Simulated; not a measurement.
**Geometry relaxation, with input and output: CH6Cl2Si (part 1 of 2)**

The run: geometry relaxation of CH6Cl2Si. Method and program: RKS PBE0-D4/def2-TZVP.

The geometry is a transition state displaced along its imaginary mode. The reaction was set up to form Si1–H7 and C2–H6 and to break Si1–C2 and H6–H7 (atoms counted from 1 in the order of the input); sticks are drawn by distance alone. Figures and captions count atoms from 1; the log counts them from 0 in places.

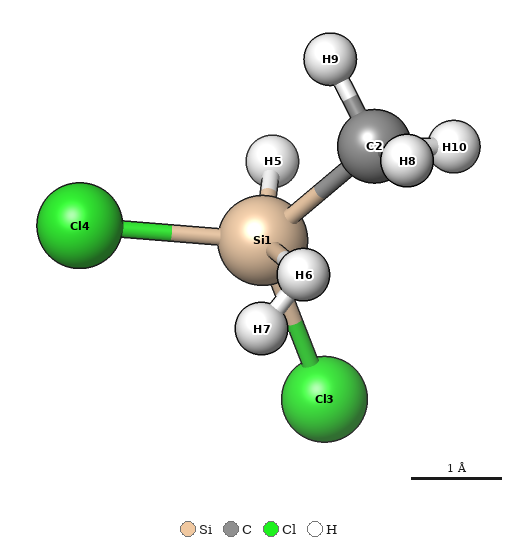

The input geometry (ball-and-stick view, seen at a tilt; atoms are numbered from 1 in the order of the input). Bond lengths as drawn: Cl–Si 2.08 Å, C–H 1.09 to 1.11 Å, C–Si 1.96 Å, H–H 0.76 Å and H–Si 1.44 to 1.69 Å.

## Input file
```yaml
crystal:
  periodic: [false, false, false]
  atoms:
    - {symbol: Si, position_ang: [-0.430239, 0.590438, -0.433833]}
    - {symbol: C, position_ang: [0.972754, -0.556918, 0.320336]}
    - {symbol: Cl, position_ang: [-1.640874, -0.191275, -1.933037]}
    - {symbol: Cl, position_ang: [-1.213449, 2.100640, 0.760743]}
    - {symbol: H, position_ang: [0.489674, 1.356060, -1.232608]}
    - {symbol: H, position_ang: [-0.690924, -0.661715, 0.671360]}
    - {symbol: H, position_ang: [-1.426569, -0.461033, 0.620167]}
    - {symbol: H, position_ang: [0.911512, -1.396609, 1.041188]}
    - {symbol: H, position_ang: [1.620451, 0.188240, 0.772422]}
    - {symbol: H, position_ang: [1.407563, -0.967728, -0.586737]}
basis:
  gaussian: {orbitals: def2-TZVP}
hamiltonian: {xc: pbe0, dispersion: d4}
relax: {f_tol: 0.005, max_steps: 200}
```

Launched with:
```bash
dft run in.yaml --threads 4 --pin off --events-out ev --progress --plain --max-ram 9574MiB
```

## The program's output
```
Functional definition: PBE0
  name "PBE0"
  cite "Adamo & Barone, J. Chem. Phys. 110, 6158 (1999) doi:10.1063/1.478522"
  cite "Perdew, Burke & Ernzerhof, Phys. Rev. Lett. 77, 3865 (1996) doi:10.1103/PhysRevLett.77.3865"
  parent pbe
  parameter a = 0.25
  parameter kappa = 0.804
  parameter beta = 0.06672455060314922
  exchange = (1 - a)*pbe_x(kappa = kappa, mu = beta*pi^2/3) + a*exact_x
  correlation = pbe_c(beta = beta)
1248 factors; their error is unknown
mean field evaluation 1: about -34041.3876 eV, gradient 4.8e1 eV
mean field evaluation 2: about -34038.7308 eV, gradient 5.4e1 eV
mean field evaluation 4: about -34046.6142 eV, gradient 2.1e0 eV
mean field evaluation 8: about -34046.6229 eV, gradient 1.6e-2 eV
mean field evaluation 16: about -34046.7236 eV, gradient 2.6e-5 eV
mean field -34046.72363563 eV, -1251.1940159112 hartree, gradient 2.6e-5 eV, S^2 0.000000; 0 other end points of the search recorded, 0 dependent functions left out
the calculation of the forces begins
reference -34046.72366595 eV, -1251.1940170255 hartree; 30, 30 occupied and 148, 148 virtual orbitals, 1248 factors
relax step   1: F+E_penalty+E_count = -34046.93588663 eV  Δ(F+E_penalty+E_count) = +0.000e0 eV  max|allowed force component| = 1.968e0 eV/Å  Δτ_max = 0.0000 Å  (27 SCF iters, accepted)
these checks for a lower state are left out or cut short: starts, cluster_reference, orbital_swaps, neighbouring_geometries, increment
1248 factors; their error is unknown
mean field -34047.49700947 eV, -1251.2224368756 hartree, gradient 8.8e-6 eV, S^2 0.000000; 0 other end points of the search recorded, 0 dependent functions left out
[... from here on the field's lines of each further geometry are left out, up to the last ...]
relax step   2: F+E_penalty+E_count = -34047.71195818 eV  Δ(F+E_penalty+E_count) = -7.761e-1 eV  max|allowed force component| = 1.818e0 eV/Å  Δτ_max = 0.1962 Å  (28 SCF iters, accepted)
relax step   3: F+E_penalty+E_count = -34048.07746968 eV  Δ(F+E_penalty+E_count) = -3.655e-1 eV  max|allowed force component| = 1.656e0 eV/Å  Δτ_max = 0.2000 Å  (35 SCF iters, accepted)
relax step   4: F+E_penalty+E_count = -34048.50610767 eV  Δ(F+E_penalty+E_count) = -4.286e-1 eV  max|allowed force component| = 1.303e0 eV/Å  Δτ_max = 0.1950 Å  (29 SCF iters, accepted)
relax step   5: F+E_penalty+E_count = -34048.69945528 eV  Δ(F+E_penalty+E_count) = -1.933e-1 eV  max|allowed force component| = 1.247e0 eV/Å  Δτ_max = 0.1997 Å  (29 SCF iters, accepted)
relax step   6: F+E_penalty+E_count = -34048.86079217 eV  Δ(F+E_penalty+E_count) = -1.613e-1 eV  max|allowed force component| = 7.600e-1 eV/Å  Δτ_max = 0.2000 Å  (28 SCF iters, accepted)
relax step   7: F+E_penalty+E_count = -34048.95923315 eV  Δ(F+E_penalty+E_count) = -9.844e-2 eV  max|allowed force component| = 4.468e-1 eV/Å  Δτ_max = 0.1949 Å  (29 SCF iters, accepted)
relax step   8: F+E_penalty+E_count = -34049.00794987 eV  Δ(F+E_penalty+E_count) = -4.872e-2 eV  max|allowed force component| = 2.721e-1 eV/Å  Δτ_max = 0.1998 Å  (29 SCF iters, accepted)
relax step   9: F+E_penalty+E_count = -34049.03316448 eV  Δ(F+E_penalty+E_count) = -2.521e-2 eV  max|allowed force component| = 1.652e-1 eV/Å  Δτ_max = 0.2000 Å  (28 SCF iters, accepted)
relax step  10: F+E_penalty+E_count = -34049.04377482 eV  Δ(F+E_penalty+E_count) = -1.061e-2 eV  max|allowed force component| = 4.612e-2 eV/Å  Δτ_max = 0.1999 Å  (31 SCF iters, accepted)
relax step  11: F+E_penalty+E_count = -34049.04784831 eV  Δ(F+E_penalty+E_count) = -4.073e-3 eV  max|allowed force component| = 3.755e-2 eV/Å  Δτ_max = 0.1332 Å  (28 SCF iters, accepted)
relax step  12: F+E_penalty+E_count = -34049.04746157 eV  Δ(F+E_penalty+E_count) = +3.867e-4 eV  max|allowed force component| = 1.945e-1 eV/Å  Δτ_max = 0.0875 Å  (30 SCF iters, rejected (line search))
relax step  13: F+E_penalty+E_count = -34049.04923593 eV  Δ(F+E_penalty+E_count) = -1.388e-3 eV  max|allowed force component| = 3.038e-2 eV/Å  Δτ_max = 0.0437 Å  (31 SCF iters, accepted)
relax step  14: F+E_penalty+E_count = -34049.05063704 eV  Δ(F+E_penalty+E_count) = -1.401e-3 eV  max|allowed force component| = 1.877e-2 eV/Å  Δτ_max = 0.1000 Å  (31 SCF iters, accepted)
relax step  15: F+E_penalty+E_count = -34049.05116993 eV  Δ(F+E_penalty+E_count) = -5.329e-4 eV  max|allowed force component| = 3.629e-3 eV/Å  Δτ_max = 0.0518 Å  (30 SCF iters, accepted)
relax step  16: F+E_penalty+E_count = -34049.05084278 eV  Δ(F+E_penalty+E_count) = +3.272e-4 eV  max|allowed force component| = 1.440e-1 eV/Å  Δτ_max = 0.0566 Å  (30 SCF iters, rejected (line search))
relax step  17: F+E_penalty+E_count = -34049.05128352 eV  Δ(F+E_penalty+E_count) = -1.136e-4 eV  max|allowed force component| = 1.266e-2 eV/Å  Δτ_max = 0.0276 Å  (30 SCF iters, accepted)
relax step  18: F+E_penalty+E_count = -34049.05132517 eV  Δ(F+E_penalty+E_count) = -4.166e-5 eV  max|allowed force component| = 4.531e-2 eV/Å  Δτ_max = 0.0369 Å  (30 SCF iters, accepted)
relax step  19: F+E_penalty+E_count = -34049.05136503 eV  Δ(F+E_penalty+E_count) = -3.985e-5 eV  max|allowed force component| = 1.733e-2 eV/Å  Δτ_max = 0.0040 Å  (23 SCF iters, accepted)
relax step  20: F+E_penalty+E_count = -34049.05139425 eV  Δ(F+E_penalty+E_count) = -2.922e-5 eV  max|allowed force component| = 8.992e-4 eV/Å  Δτ_max = 0.0049 Å  (23 SCF iters, accepted)
relax step  21: F+E_penalty+E_count = -34049.05140291 eV  Δ(F+E_penalty+E_count) = -8.666e-6 eV  max|allowed force component| = 2.116e-3 eV/Å  Δτ_max = 0.0078 Å  (23 SCF iters, accepted)
the calculation of the forces begins
reference -34048.84983895 eV, -1251.2721524419 hartree; 30, 30 occupied and 148, 148 virtual orbitals, 1248 factors
relax step  22: F+E_penalty+E_count = -34049.05141057 eV  Δ(F+E_penalty+E_count) = -7.659e-6 eV  max|allowed force component| = 1.263e-3 eV/Å  Δτ_max = 0.0140 Å  (31 SCF iters, accepted)
```

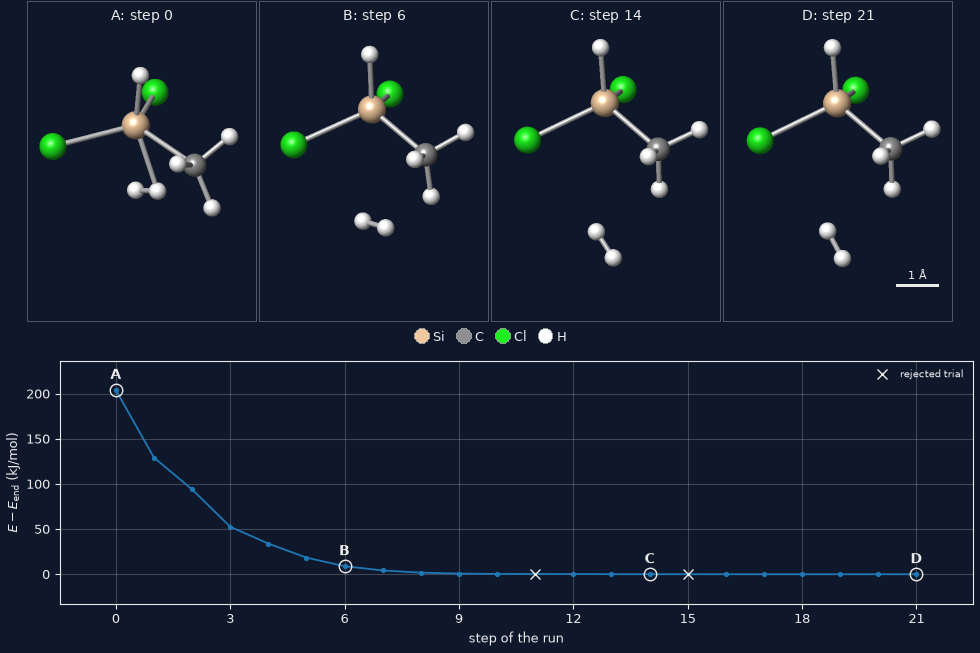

Frames of the relaxation (ball-and-stick view, seen at a tilt) above the curves, on which the letters mark them (the first geometry is step 0 here and step 1 in the log).

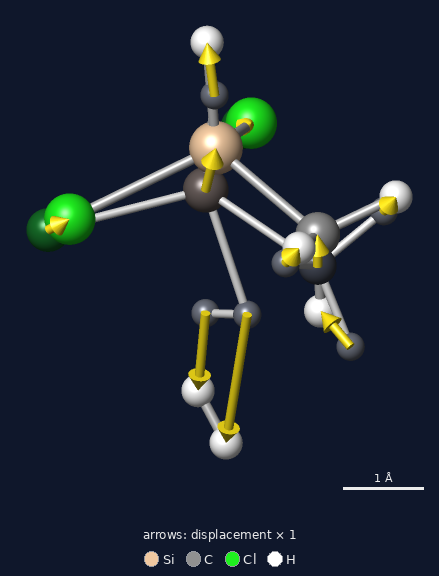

Start (faint) and end (solid) with the displacements as yellow arrows, at true length (ball-and-stick view, seen at a tilt). The two geometries are laid on each other by the best rigid fit. The largest move after the best rigid fit is that of H6, 2.03 Å. Largest moves by element: H 2.03 Å, Si 0.70 Å, C 0.46 Å, Cl 0.36 Å. Among the contacts that change: Si1–H6 1.690 → 4.214 Å, Si1–C2 1.963 → 1.847 Å, Si1–H5 1.439 → 1.477 Å, Si1–Cl3 2.080 → 2.050 Å. Bonds break: Si1–H6 (1.69 → 4.21 Å). Among the angles that change: Si1–C2–H8 130.8° → 110.4°, C2–Si1–H5 93.9° → 113.7°, Si1–C2–H9 100.7° → 110.1°. The energy falls by 204.1 kJ/mol in 21 geometry steps. Largest force component: 2 eV/Å at the start, 0.0013 eV/Å at the end. The line search rejected the trial steps at points 11, 15 (counted from 0) and went back. (Atoms are counted from 1 in the order of the input.)

```
1248 factors; their error is unknown
mean field -34048.84980523 eV, -1251.2721512030 hartree, gradient 2.7e-5 eV, S^2 0.000000; 1 other end points of the search recorded, 0 dependent functions left out
the calculation of the forces begins
reference -34048.84983895 eV, -1251.2721524419 hartree; 30, 30 occupied and 148, 148 virtual orbitals, 1248 factors
Total energy: -34049.05144428 eV, -1251.2795613014 hartree
Atom 0 at     0.108122     0.899711    -0.781622 Å, force     0.001003     0.000784    -0.000282 eV/Å
Atom 1 at     1.225658    -0.302785     0.064215 Å, force    -0.000348    -0.001263     0.000955 eV/Å
Atom 2 at    -1.279080    -0.110545    -1.902215 Å, force    -0.000028     0.000554     0.000983 eV/Å
Atom 3 at    -0.876192     2.033516     0.613323 Å, force    -0.000471    -0.000637    -0.000448 eV/Å
Atom 4 at     0.814288     1.829367    -1.687027 Å, force    -0.000375    -0.000230    -0.000236 eV/Å
Atom 5 at    -2.131005    -1.633512     1.733294 Å, force     0.000122     0.000571    -0.000426 eV/Å
Atom 6 at    -2.225406    -1.071855     1.250599 Å, force    -0.000195    -0.000563     0.000224 eV/Å
Atom 7 at     0.650209    -0.961296     0.717623 Å, force     0.000356     0.000591    -0.000567 eV/Å
Atom 8 at     1.964191     0.230800     0.667130 Å, force    -0.000103     0.000082    -0.000224 eV/Å
Atom 9 at     1.749114    -0.913303    -0.675318 Å, force     0.000039     0.000112     0.000021 eV/Å
Dipole moment:     0.391005    -0.139836     0.056652 e Å
```

## Trajectory as extended XYZ (Å, eV, eV/Å), 21 of the 22 frames kept, from step=1 to step=22
```
10
Properties=species:S:1:pos:R:3:forces:R:3 step=1 energy=-34046.93589
Si   -0.4302    0.5904   -0.4338    1.3173  -0.1165  -0.1275
C     0.9728   -0.5569    0.3203    0.3438   0.4292  -0.4580
Cl   -1.6409   -0.1913   -1.9330    0.1292   0.0533   0.5915
Cl   -1.2134    2.1006    0.7607    0.0081  -0.5782  -0.1551
H     0.4897    1.3561   -1.2326    0.3870   0.6682  -0.6267
H    -0.6909   -0.6617    0.6714   -0.6866  -0.6997   0.7049
H    -1.4266   -0.4610    0.6202   -1.9678  -0.2936   0.5620
H     0.9115   -1.3966    1.0412   -0.5717   0.4305  -0.2633
H     1.6205    0.1882    0.7724    0.5299   0.0685  -0.0913
H     1.4076   -0.9677   -0.5867    0.5109   0.0384  -0.1366
10
Properties=species:S:1:pos:R:3:forces:R:3 step=2 energy=-34047.71196
Si   -0.3450    0.5862   -0.4442    1.4345   0.4068  -0.5801
C     1.0472   -0.5216    0.2780   -0.3222  -0.0898   0.1155
Cl   -1.6309   -0.2295   -1.8328    0.0278   0.0006  -0.0104
Cl   -1.2156    1.9952    0.7814    0.0258   0.0096  -0.0005
H     0.5233    1.4187   -1.2905   -0.0433   0.3145  -0.2612
H    -0.8598   -0.6678    0.7041   -1.8179  -0.4836   0.7016
H    -1.6214   -0.4501    0.6406    0.5039  -0.6737   0.4919
H     0.8218   -1.3341    1.0030    0.0456   0.4987  -0.4269
H     1.7457    0.1735    0.7531    0.0683  -0.0283  -0.0560
H     1.5346   -0.9704   -0.5927    0.0775   0.0452   0.0261
10
Properties=species:S:1:pos:R:3:forces:R:3 step=3 energy=-34048.07747
Si   -0.1953    0.6725   -0.5416   -1.4825  -1.6558   1.6504
C     1.0336   -0.4993    0.2606    0.4131   0.3422  -0.3488
Cl   -1.5579   -0.2722   -1.7932    0.2768   0.2666  -0.0838
Cl   -1.1443    1.9398    0.8040    0.2449   0.0756  -0.3008
H     0.4760    1.5219   -1.3717    1.4302   1.6161  -1.6036
H    -0.9920   -0.7707    0.8133   -1.6217  -0.0307   0.2841
H    -1.7034   -0.4812    0.6786    0.6627  -0.8353   0.6097
H     0.7849   -1.2893    0.9708   -0.3500   0.2105  -0.1313
H     1.7528    0.1546    0.7564    0.2234   0.0575   0.0186
H     1.5454   -0.9759   -0.5771    0.2032  -0.0466  -0.0944
10
Properties=species:S:1:pos:R:3:forces:R:3 step=4 energy=-34048.50611
Si   -0.1728    0.6760   -0.5484   -0.0494   0.5069  -0.4178
C     1.0541   -0.4799    0.2408    0.3767   0.0323  -0.0753
Cl   -1.5308   -0.2506   -1.8124    0.2436   0.1737   0.1307
Cl   -1.1179    1.9574    0.7809    0.1874  -0.1401  -0.2350
H     0.5510    1.6156   -1.4634   -0.0361  -0.2849   0.2481
H    -1.1048   -0.8823    0.9266   -1.3032   0.1344   0.0916
H    -1.7922   -0.5638    0.7631    0.6611  -0.6946   0.4890
H     0.7513   -1.2576    0.9488   -0.1720   0.2649  -0.2051
H     1.7848    0.1579    0.7489    0.0454   0.0063  -0.0145
H     1.5773   -0.9727   -0.5849    0.0465   0.0011  -0.0118
10
Properties=species:S:1:pos:R:3:forces:R:3 step=5 energy=-34048.69946
Si   -0.1492    0.7177   -0.5873    0.1229   0.4446  -0.3924
C     1.0539   -0.4493    0.2151    0.2681  -0.1571   0.1026
Cl   -1.4945   -0.1948   -1.8644    0.1525   0.0938   0.2893
Cl   -1.0811    2.0133    0.7274    0.0818  -0.2955  -0.1621
H     0.6112    1.6292   -1.4845   -0.0170  -0.1413   0.1220
H    -1.1562   -1.0002    1.0342   -1.2466   0.2411  -0.0085
H    -1.8577   -0.7029    0.8906    0.7525  -0.5294   0.3345
H     0.6927   -1.2104    0.9185   -0.0032   0.3070  -0.2662
H     1.7944    0.1647    0.7423   -0.0606  -0.0055  -0.0414
H     1.5862   -0.9672   -0.5920   -0.0505   0.0424   0.0221
```

Cost: the PBE0-D4/def2-TZVP run behind this (10 atoms in its input) took 24 s of wall time on 4 threads of AMD EPYC 9R45. The host was shared, so the time is rough. The program was a development build.
